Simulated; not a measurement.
**HfClF$_{3}$: geometry relaxation**

System: HfClF$_{3}$.
Method: RKS PBE0-D4/def2-TZVP.

Figures and captions count atoms from 1; the log counts them from 0 in places.

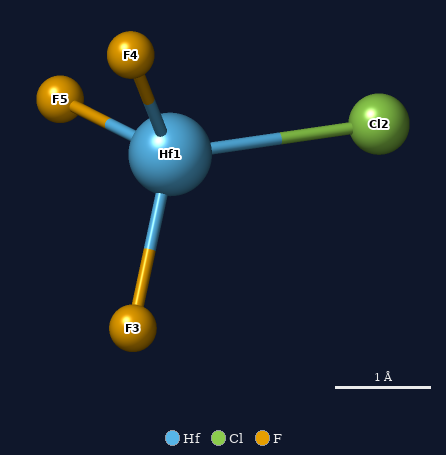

**Figure 1.** The structure as given in the input (ball-and-stick view, seen at a tilt; atoms are numbered from 1 in the order of the input). Sticks mark near contacts.

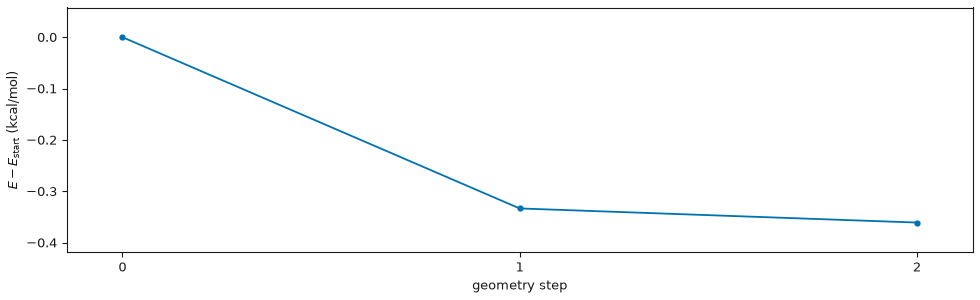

**Figure 2.** Progress of the relaxation, step by step (the first geometry is step 0 here and step 1 in the log).

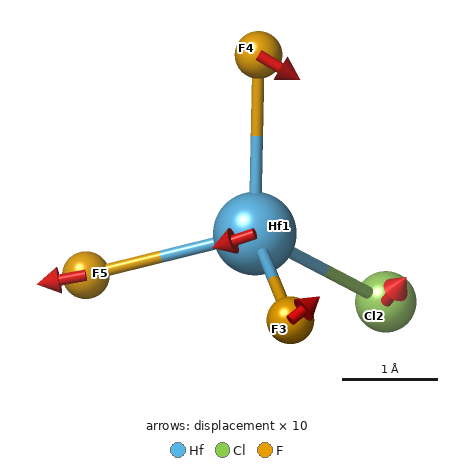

**Figure 3.** The starting structure with the displacements as red arrows, magnified 10 times (ball-and-stick view, seen at a tilt). The two geometries are laid on each other by the best rigid fit. The largest move after the best rigid fit is that of F5, 0.053 Å. By element the largest moves are F 0.053 Å, Hf 0.050 Å, Cl 0.047 Å. Distances before and after: Hf1–Cl2 2.345 → 2.339 Å, Hf1–F4 1.896 → 1.891 Å. Among the angles that change: Cl2–Hf1–F4 112.8° → 110.1°, Cl2–Hf1–F5 107.5° → 110.1°, F3–Hf1–F4 111.4° → 108.9°. The energy falls by 0.36 kcal/mol in 2 geometry steps. Largest force component: 0.24 eV/Å at the start, 0.0027 eV/Å at the end. (Atoms are counted from 1 in the order of the input.)

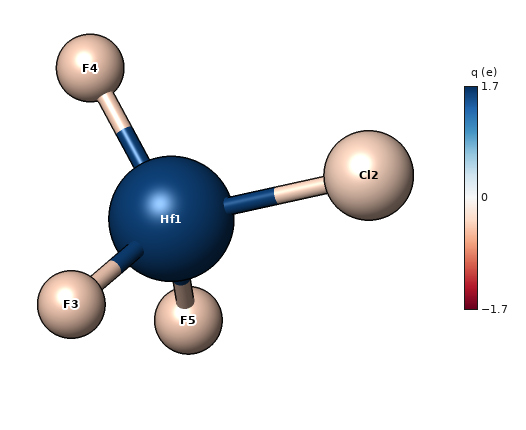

**Figure 4.** Mulliken charges, as the colour of each atom (ball-and-stick view, seen at a tilt; atoms are numbered from 1 in the order of the input; Mulliken charges depend strongly on the basis). By element: Hf +1.58, Cl −0.36 and F −0.41 e.

The input that produced these results follows, with the program's output.

Input file:
```yaml
crystal:
  periodic: [false, false, false]
  atoms:
    - {symbol: Hf, position_ang: [0.106727, 0.405845, -0.663665]}
    - {symbol: Cl, position_ang: [2.080170, 0.674570, 0.573538]}
    - {symbol: F, position_ang: [-0.159453, -1.392359, -1.193806]}
    - {symbol: F, position_ang: [-1.418411, 1.097411, 0.225994]}
    - {symbol: F, position_ang: [0.291885, 1.406896, -2.253467]}
basis:
  gaussian: {orbitals: def2-TZVP}
hamiltonian: {xc: pbe0, dispersion: d4}
relax: {f_tol: 0.005, max_steps: 200}
```

Command:
```bash
dft run in.yaml --threads 8 --pin off --events-out ev --progress --plain --max-ram 19148MiB
```

What the program printed:
```
Functional definition: PBE0
  name "PBE0"
  cite "Adamo & Barone, J. Chem. Phys. 110, 6158 (1999) doi:10.1063/1.478522"
  cite "Perdew, Burke & Ernzerhof, Phys. Rev. Lett. 77, 3865 (1996) doi:10.1103/PhysRevLett.77.3865"
  parent pbe
  parameter a = 0.25
  parameter kappa = 0.804
  parameter beta = 0.06672455060314922
  exchange = (1 - a)*pbe_x(kappa = kappa, mu = beta*pi^2/3) + a*exact_x
  correlation = pbe_c(beta = beta)
1129 factors; their error is unknown
mean field evaluation 1: about -21974.7530 eV, gradient 6.6e1 eV
mean field evaluation 2: about -21947.6396 eV, gradient 1.5e2 eV
mean field evaluation 4: about -21981.1229 eV, gradient 3.1e0 eV
mean field evaluation 8: about -21981.2246 eV, gradient 1.7e-1 eV
mean field evaluation 16: about -21981.2247 eV, gradient 6.3e-5 eV
mean field -21981.22466548 eV, -807.7951070473 hartree, gradient 6.3e-5 eV, S^2 0.000000; 0 other end points of the search recorded, 0 dependent functions left out
the calculation of the forces begins
reference -21981.22470162 eV, -807.7951083751 hartree; 28, 28 occupied and 142, 142 virtual orbitals, 1129 factors
relax step   1: F+E_penalty+E_count = -21981.30788082 eV  Δ(F+E_penalty+E_count) = +0.000e0 eV  max|allowed force component| = 2.412e-1 eV/Å  Δτ_max = 0.0000 Å  (26 SCF iters, accepted)
these checks for a lower state are left out or cut short: starts, cluster_reference, orbital_swaps, neighbouring_geometries, increment
1129 factors; their error is unknown
mean field -21981.23890907 eV, -807.7956304894 hartree, gradient 2.6e-5 eV, S^2 0.000000; 0 other end points of the search recorded, 0 dependent functions left out
the calculation of the forces begins
reference -21981.23894519 eV, -807.7956318170 hartree; 28, 28 occupied and 142, 142 virtual orbitals, 1129 factors
relax step   2: F+E_penalty+E_count = -21981.32234018 eV  Δ(F+E_penalty+E_count) = -1.446e-2 eV  max|allowed force component| = 8.324e-2 eV/Å  Δτ_max = 0.0451 Å  (34 SCF iters, accepted)
these checks for a lower state are left out or cut short: starts, cluster_reference, orbital_swaps, neighbouring_geometries, increment
1129 factors; their error is unknown
mean field -21981.24005244 eV, -807.7956725075 hartree, gradient 1.1e-5 eV, S^2 0.000000; 0 other end points of the search recorded, 0 dependent functions left out
the calculation of the forces begins
reference -21981.24008856 eV, -807.7956738350 hartree; 28, 28 occupied and 142, 142 virtual orbitals, 1129 factors
relax step   3: F+E_penalty+E_count = -21981.32353184 eV  Δ(F+E_penalty+E_count) = -1.192e-3 eV  max|allowed force component| = 2.720e-3 eV/Å  Δτ_max = 0.0153 Å  (29 SCF iters, accepted)
1129 factors; their error is unknown
mean field evaluation 32: about -21981.1559 eV, gradient 1.5e-1 eV
mean field -21981.24005244 eV, -807.7956725075 hartree, gradient 1.4e-5 eV, S^2 0.000000; 1 other end points of the search recorded, 0 dependent functions left out
the calculation of the forces begins
reference -21981.24008856 eV, -807.7956738350 hartree; 28, 28 occupied and 142, 142 virtual orbitals, 1129 factors
Total energy: -21981.32356797 eV, -807.7987416465 hartree
Atom 0 at     0.115917     0.430943    -0.705357 Å, force     0.001043     0.000448    -0.000248 eV/Å
Atom 1 at     2.045971     0.653056     0.596338 Å, force     0.001870     0.000178     0.001363 eV/Å
Atom 2 at    -0.161465    -1.385559    -1.151719 Å, force    -0.001401    -0.001855     0.000489 eV/Å
Atom 3 at    -1.388695     1.062804     0.250027 Å, force    -0.002010    -0.000666     0.001116 eV/Å
Atom 4 at     0.289190     1.431119    -2.300694 Å, force     0.000499     0.001896    -0.002720 eV/Å
Dipole moment:    -0.001087    -0.000366    -0.000246 e Å
```

Trajectory as extended XYZ (Å, eV, eV/Å), 3 frames, from step=1 to step=3:
```
5
Properties=species:S:1:pos:R:3:forces:R:3 step=1 energy=-21981.30788
Hf    0.1067    0.4058   -0.6637    0.0209   0.1898  -0.2412
Cl    2.0802    0.6746    0.5735   -0.1002  -0.0544   0.0312
F    -0.1595   -1.3924   -1.1938   -0.0167   0.0107   0.1233
F    -1.4184    1.0974    0.2260    0.0956  -0.1209   0.0441
F     0.2919    1.4069   -2.2535    0.0004  -0.0252   0.0425
5
Properties=species:S:1:pos:R:3:forces:R:3 step=2 energy=-21981.32234
Hf    0.1145    0.4274   -0.6999   -0.0600  -0.0515   0.0803
Cl    2.0485    0.6531    0.5974   -0.0129  -0.0018  -0.0070
F    -0.1531   -1.3886   -1.1642   -0.0109   0.0502   0.0401
F    -1.3909    1.0779    0.2486    0.0598  -0.0575  -0.0301
F     0.2820    1.4226   -2.2933    0.0239   0.0606  -0.0832
5
Properties=species:S:1:pos:R:3:forces:R:3 step=3 energy=-21981.32353
Hf    0.1159    0.4309   -0.7054    0.0010   0.0004  -0.0002
Cl    2.0460    0.6531    0.5963    0.0019   0.0002   0.0014
F    -0.1615   -1.3856   -1.1517   -0.0014  -0.0019   0.0005
F    -1.3887    1.0628    0.2500   -0.0020  -0.0007   0.0011
F     0.2892    1.4311   -2.3007    0.0005   0.0019  -0.0027
```

Summary:

| quantity | value |
| --- | --- |
| outcome | converged |
| total energy | −21981.3236 eV |
| mean-field energy | −21981.2401 eV |
| dispersion energy | −0.0835 eV |
| SCF solution under orbital rotations | stable |
| largest force (length of the vector) at the end | 0.003 eV/Å |
| dipole moment | 0.01 D |
| hardware | 8 threads of AMD EPYC, 31 GiB of memory available, shared host |
| wall time | 2 s (CPU time 12 s) |
| peak memory | 0.47 GiB |
